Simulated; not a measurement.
# Structure of GeBr₄

GeBr₄ in the cubic space group Pa3̄, a = 11.344 Å. Cell and atoms were relaxed with PBEsol.

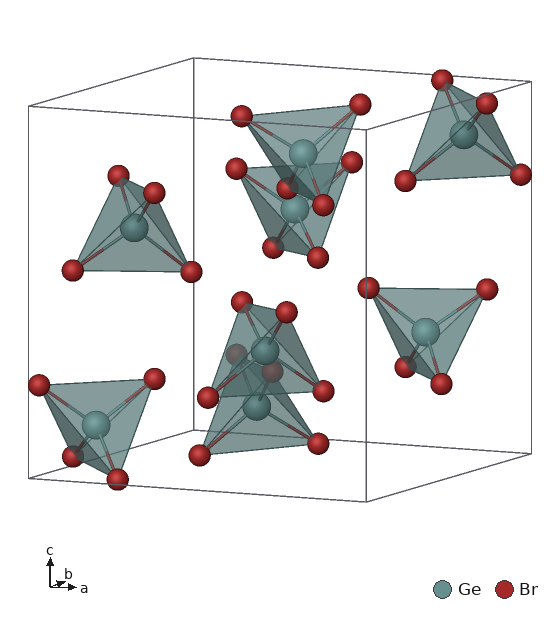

The Ge atoms sit inside the shaded polyhedra. The frame is the conventional cell.

Each Ge has four Br neighbours, 2.28–2.29 Å away, at the corners of a tetrahedron. No two GeBr₄ tetrahedra have an atom in common. Each Br is bound to one Ge. The bonds drawn end within small groups of atoms, which aren't bound to one another.

With 8 formula units in a cell of 1459.7 Å³ the density is 3.57 g/cm³. The run says nothing on whether this crystal structure is the stable one.

Cost of the run (cell relaxation, PBEsol, GeBr4, 40 atoms, k-mesh 3×3×3, cutoff 420 eV): 80 s of wall time on 4 threads of AMD EPYC 7R43 (Zen 3), shared host.
